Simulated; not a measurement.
## Run report: Na$_{3}$Li$_{3}$Hg$_{2}$, single-point calculation

- system: Na$_{3}$Li$_{3}$Hg$_{2}$ (8 atoms in the cell)
- method: DFT, PBE, plane waves, PAW, no spin polarisation

The structure derives from a Materials Project entry. Figures and captions count atoms from 1; the log counts them from 0 in places.

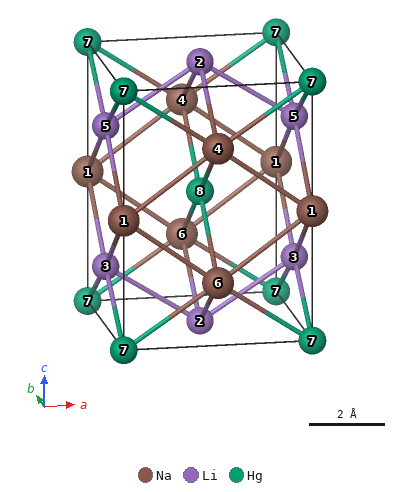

**Figure 1.** The structure (ball-and-stick view of the cell of the calculation, seen slightly off an axis; atoms are numbered from 1 in the order of the input).

The input:
```yaml
crystal:
  lattice:
    - [5.1270546877, 0.0, 0.0]
    - [0.0, 2.9314765234, -4.1459863207]
    - [0.0, 5.850058758, 4.1368720336]
  atoms:
    - { symbol: Na, position: [0.0, 0.0, 0.5] }
    - { symbol: Li, position: [0.5, 0.5, 0.0] }
    - { symbol: Li, position: [0.0, 0.4999583636, 0.2287743898] }
    - { symbol: Na, position: [0.5, 0.9999904856, 0.7593840042] }
    - { symbol: Li, position: [0.0, 0.5000416364, 0.7712256102] }
    - { symbol: Na, position: [0.5, 9.5144e-06, 0.2406159958] }
    - { symbol: Hg, position: [0.0, 1.0, 0.0] }
    - { symbol: Hg, position: [0.5, 0.5, 0.5] }
basis:
  ecutwfc: 420
kpoints:
  mp_grid: { grid: [8, 8, 6] }
hamiltonian:
  xc: pbe
scf:
  occupations: { method: gaussian, width: 0.1 }
  convergence: { dr2_threshold: 1.0e-08 }
  mixing: { preconditioner: ldos }
output:
  forces: true
  eigenvalues: true
  stress: true
```

Run as:
```bash
dft run input.yaml --threads 1 --pin off --max-ram 2560MiB --backend cpu --events-out ev --progress --plain --runs-dir out
```

Output:
```
Warning: output.stress: scf.convergence.dr2_threshold = 1e-8 eV is looser than the 8e-10 eV advised for a printed stress (1e-10 eV for each atom of the cell: 8). What an SCF threshold leaves in a stress goes as its square root, and in the free energy as the threshold itself, and one threshold admits the most on a small cell: of the crystals measured, under no hybrid functional and no lock of the moments, on runs that ended without the residual-converged pass, on stresses that held no estimate of that error, the worst erred by over 100 MPa in a component at 1e-7 eV an atom and by under 5 at 1e-10. Set scf.convergence.dr2_threshold to 8e-10 eV or tighter. The threshold is an SCF's pass mark: one that does not reach it within its budget of iterations ends unconverged, or closes short of it on a stop that the run arms, and scf.convergence.dr2_threshold's page says what that costs each kind of run
Engine: dft, aarch64-unknown-linux-gnu
Pseudopotentials: kind: paw
Pseudopotential: Na, paw, valence charge 9, recommended cutoff 420 eV (normal), Na.paw
Pseudopotential: Li, paw, valence charge 3, recommended cutoff 420 eV (normal), Li.paw
Pseudopotential: Hg, paw, valence charge 20, recommended cutoff 420 eV (normal), Hg.paw
Functional definition: PBE
  parameter kappa = 0.804
  parameter beta = 0.06672455060314922
  exchange = pbe_x(kappa = kappa, mu = beta*pi^2/3)
  correlation = pbe_c(beta = beta)
Crystal: 8 atoms, lattice volume = 186.529 Å³
Basis set: ecut = 420 eV, 3623 PW (Γ), exchange–correlation on 72×72×96 points (8 copies of the dense FFT grid, shifted against one another)
Bands: 46, of which v1, the nominal top of the filled ones, is band 38 counted from 1 (37 counted from 0)
Symmetry: 4 space group operations
Space group: P2/m (ITA 10), of the structure as read, at distance tolerance 5.7e-5 Å
k-points: 130 of 384
Non-local potential: Na, projectors of the file, l = 0: 3, l = 1: 2, l = 2: 1
Non-local potential: Li, projectors of the file, l = 0: 3, l = 1: 2, l = 2: 1
Non-local potential: Hg, projectors of the file, l = 0: 3, l = 1: 2, l = 2: 2, l = 3: 1
PAW form: soft (Blöchl's): semilocal exchange-correlation on the pseudo side does not see the compensation charge
PAW one-centre angular grid: Na, 110 points (default); XC on 64 Gauss nodes
PAW one-centre angular grid: Li, 110 points (default); XC on 64 Gauss nodes
PAW one-centre angular grid: Hg, 590 points (default); XC on 64 Gauss nodes
Initial density: superposition of atomic densities (neutral atoms: chi_scale 0, normalization atom), corrected by the library's trained network
Initial wavefunctions: pseudopotential atomic-orbital guess
Functional: x = pbe(κ = 0.804, μ = 0.2195149727645171), c = pbe(β = 0.06672455060314922)
SCF iter   1: F=—  HF=-32701.471119 eV  |F-HF|=—  |Δ(HF+E_count)|=         —  Δρ=1.21e-3  dr2=1.36e-2  ethr=1.77e-3  ⟨swp⟩=9.3  Hψ=23618  notcnv=0  defer=5
SCF iter   2: F=—  HF=-32701.469469 eV  |F-HF|=—  |Δ(HF+E_count)|=   1.65e-3  Δρ=4.11e-4  dr2=3.29e-4  ethr=1.79e-5  ⟨swp⟩=2.0  Hψ=7555  notcnv=0  defer=7
SCF iter   3: F=—  HF=-32701.469636 eV  |F-HF|=—  |Δ(HF+E_count)|=   1.67e-4  Δρ=2.78e-4  dr2=1.34e-4  ethr=4.33e-7  ⟨swp⟩=2.0  Hψ=9967  notcnv=0  defer=7
SCF iter   4: F=—  HF=-32701.469600 eV  |F-HF|=—  |Δ(HF+E_count)|=   3.57e-5  Δρ=1.12e-4  dr2=2.16e-5  ethr=1.76e-7  ⟨swp⟩=2.0  Hψ=10454  notcnv=0  defer=7
SCF iter   5: F=—  HF=-32701.469513 eV  |F-HF|=—  |Δ(HF+E_count)|=   8.69e-5  Δρ=2.64e-5  dr2=1.14e-6  ethr=2.85e-8  ⟨swp⟩=2.0  Hψ=10018  notcnv=0  defer=7
SCF iter   6: F=—  HF=-32701.469510 eV  |F-HF|=—  |Δ(HF+E_count)|=   2.76e-6  Δρ=6.13e-6  dr2=1.16e-7  ethr=1.50e-9  ⟨swp⟩=2.0  Hψ=9539  notcnv=0  defer=7
SCF iter   7: F=-32701.469510 eV  HF=-32701.469510 eV  |F-HF|=1.67e-9  |Δ(HF+E_count)|=   3.46e-8  Δρ=1.31e-6  dr2=4.30e-9  ethr=1.32e-11  ⟨swp⟩=8.3  Hψ=29145  notcnv=0
SCF 1 converged in 7 iterations: F = -32701.469510 eV  dr2 = 4.30e-9
  greatest PAW one-centre occupation: 1.000 electrons in one spin orbital (limit 2), on the Hg atom at site 6 (counted from 0), in its partial waves of l = 0
```

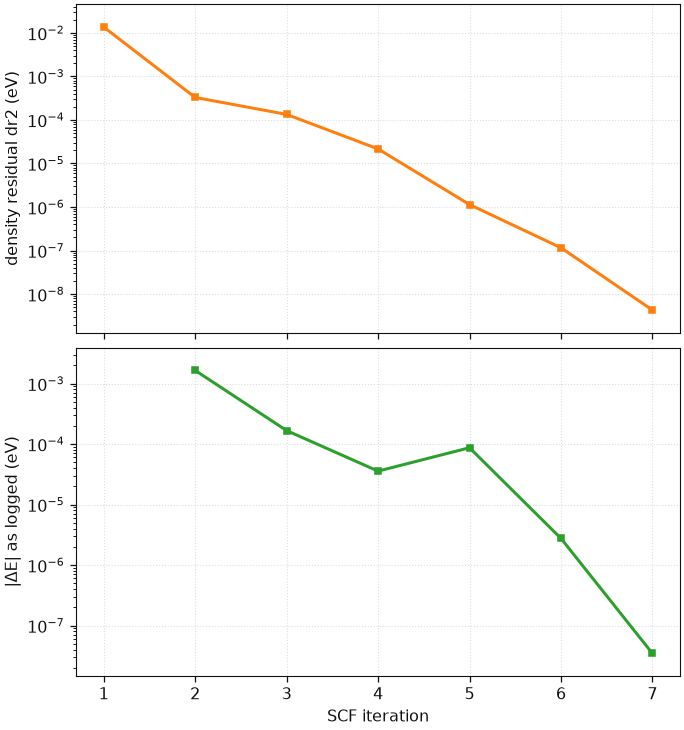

**Figure 2.** Convergence of the self-consistent field: density residual dr2 and size of the energy change against the SCF iteration. The residual falls at every step.

```
SCF converged after 7 iterations
Free energy (F): -32701.469510 eV
Harris-Foulkes:  -32701.469510 eV  (|F-HF|=1.67e-9)
Internal energy: -32701.452870 eV  (E = F + TS)
E sigma→0 (E₀):  -32701.461190 eV
Entropy (-TS):   -0.016641 eV (-2.080 meV/atom)
Fermi energy:    5.557761 eV
--- Per-component energies (eV) ---
  E_band       = -2005.973488
  E_kinetic    = 1633.566275
  E_local      = -11513.423696  (includes V_loc(G=0)·N_el)
  E_nonlocal   = 387.558771
  E_hartree    = 4620.624599
  E_xc         = -589.243511
  E_vxc        = -715.325230  (∫ρ·V_xc dr)
  E_paw        = -20740.066962  (= ΣΔE_a)
  E_vpaw       = -1039.600570  (= ΣTr[D̂ρ^β])
  E_aug_tail   = 0.001858  (compensation charges beyond the density's cutoff)
  E_ewald      = -6500.470204
  E_smearing   = -0.016641  (= −TS)
  E_closure    = 0.000000  (closes the sum)
  Σ components = -32701.469510   (vs F -32701.469510, Δ=0.00e0)
--- Forces (eV/Å), atoms counted from 1 ---
  atom   1  Na     0.00000000     0.00000000     0.00000000
  atom   2  Li     0.00000000     0.00000000     0.00000000
  atom   3  Li     0.00000000    -0.00349658    -0.00281208
  atom   4  Na     0.00000000    -0.00688113    -0.00503635
  atom   5  Li     0.00000000     0.00349658     0.00281208
  atom   6  Na     0.00000000     0.00688113     0.00503635
  atom   7  Hg     0.00000000     0.00000000     0.00000000
  atom   8  Hg     0.00000000     0.00000000     0.00000000
  max |Σ_I F_I| component: 0.00e0 eV/Å
--- Stress (GPa, compression-positive) ---
        0.141775       0.000000       0.000000
        0.000000       0.006710       0.050370
        0.000000       0.050370      -0.030174
  P = ⅓ Tr σ = 0.0394 GPa (0.394 kbar)
--- Band table (eV; the first three rows and the last of 130) ---
  k-point 0: bands = ["-109.6789", "-109.5983", "-58.1077", "-58.1058", "-58.0726", "-58.0468", "-58.0062", "-57.9996", "-47.2339", "-46.9136", "-46.9122", "-41.6061", "-41.2277", "-41.2263", "-19.1826", "-19.1622", "-19.1415", "-18.8746", "-18.8421", "-18.8402", "-18.8385", "-18.8329", "-18.8297", "-1.5677", "-1.5354", "-1.5254", "-1.5180", "-1.4909", "-1.4396", "-1.4234", "-1.3899", "-1.3843", "-1.3688", "-0.4467", "1.1240", "3.8968", "5.4948", "5.5718", "6.7973", "8.0082", "8.0344", "8.0359", "8.4518", "8.6852", "9.5161", "9.5859"]
  k-point 1: bands = ["-109.6789", "-109.5983", "-58.1077", "-58.1058", "-58.0726", "-58.0468", "-58.0062", "-57.9996", "-47.2339", "-46.9135", "-46.9123", "-41.6061", "-41.2276", "-41.2263", "-19.1826", "-19.1623", "-19.1415", "-18.8724", "-18.8429", "-18.8407", "-18.8394", "-18.8327", "-18.8298", "-1.5667", "-1.5332", "-1.5214", "-1.5141", "-1.4923", "-1.4382", "-1.4278", "-1.3913", "-1.3857", "-1.3717", "-0.3795", "0.9387", "4.1705", "5.5824", "5.6531", "6.9226", "7.2597", "7.6114", "7.6548", "8.7192", "9.3010", "9.5929", "10.0651"]
  k-point 2: bands = ["-109.6789", "-109.5983", "-58.1077", "-58.1058", "-58.0726", "-58.0468", "-58.0062", "-57.9996", "-47.2339", "-46.9134", "-46.9124", "-41.6061", "-41.2276", "-41.2264", "-19.1826", "-19.1623", "-19.1415", "-18.8667", "-18.8464", "-18.8438", "-18.8385", "-18.8324", "-18.8301", "-1.5646", "-1.5287", "-1.5123", "-1.5050", "-1.4960", "-1.4383", "-1.4351", "-1.3945", "-1.3889", "-1.3777", "-0.1806", "0.5445", "4.8139", "5.8320", "5.8781", "6.4074", "6.9651", "7.0595", "7.3143", "8.8185", "9.0006", "9.3804", "10.4749"]
  k-point 129: bands = ["-109.6789", "-109.5983", "-58.1077", "-58.1058", "-58.0726", "-58.0468", "-58.0062", "-57.9996", "-47.2338", "-46.9132", "-46.9126", "-41.6061", "-41.2276", "-41.2264", "-19.1819", "-19.1652", "-19.1418", "-18.8626", "-18.8470", "-18.8432", "-18.8414", "-18.8324", "-18.8317", "-1.5495", "-1.5020", "-1.5005", "-1.4905", "-1.4689", "-1.4498", "-1.4348", "-1.4229", "-1.3934", "-1.3393", "1.0633", "1.1866", "4.3098", "4.4768", "4.6870", "4.7371", "4.8321", "4.8657", "8.7867", "9.8204", "9.9028", "9.9279", "10.0061"]
```

Summary:

```tsv
quantity	value
outcome	converged
space group (tolerance 0.01 Å)	Pmmm (47)
electrons treated	76
free energy	−32701.4695 eV
Fermi energy	5.558 eV
gap on the k-point mesh	none (metallic)
pressure	0.04 GPa
largest force (length of the vector)	0.009 eV/Å
hardware	1 thread of Arm Neoverse V1, 24 GiB of memory available, shared host
wall time	63 s
peak memory	0.88 GiB
```

Settings chosen away from the usual ones: scf.convergence.dr2_threshold set to 1e-08; scf.mixing.preconditioner set to ldos. The program warns: the SCF threshold is looser than advised for the printed stress. Spin–orbit coupling is left out, which matters for Hg.
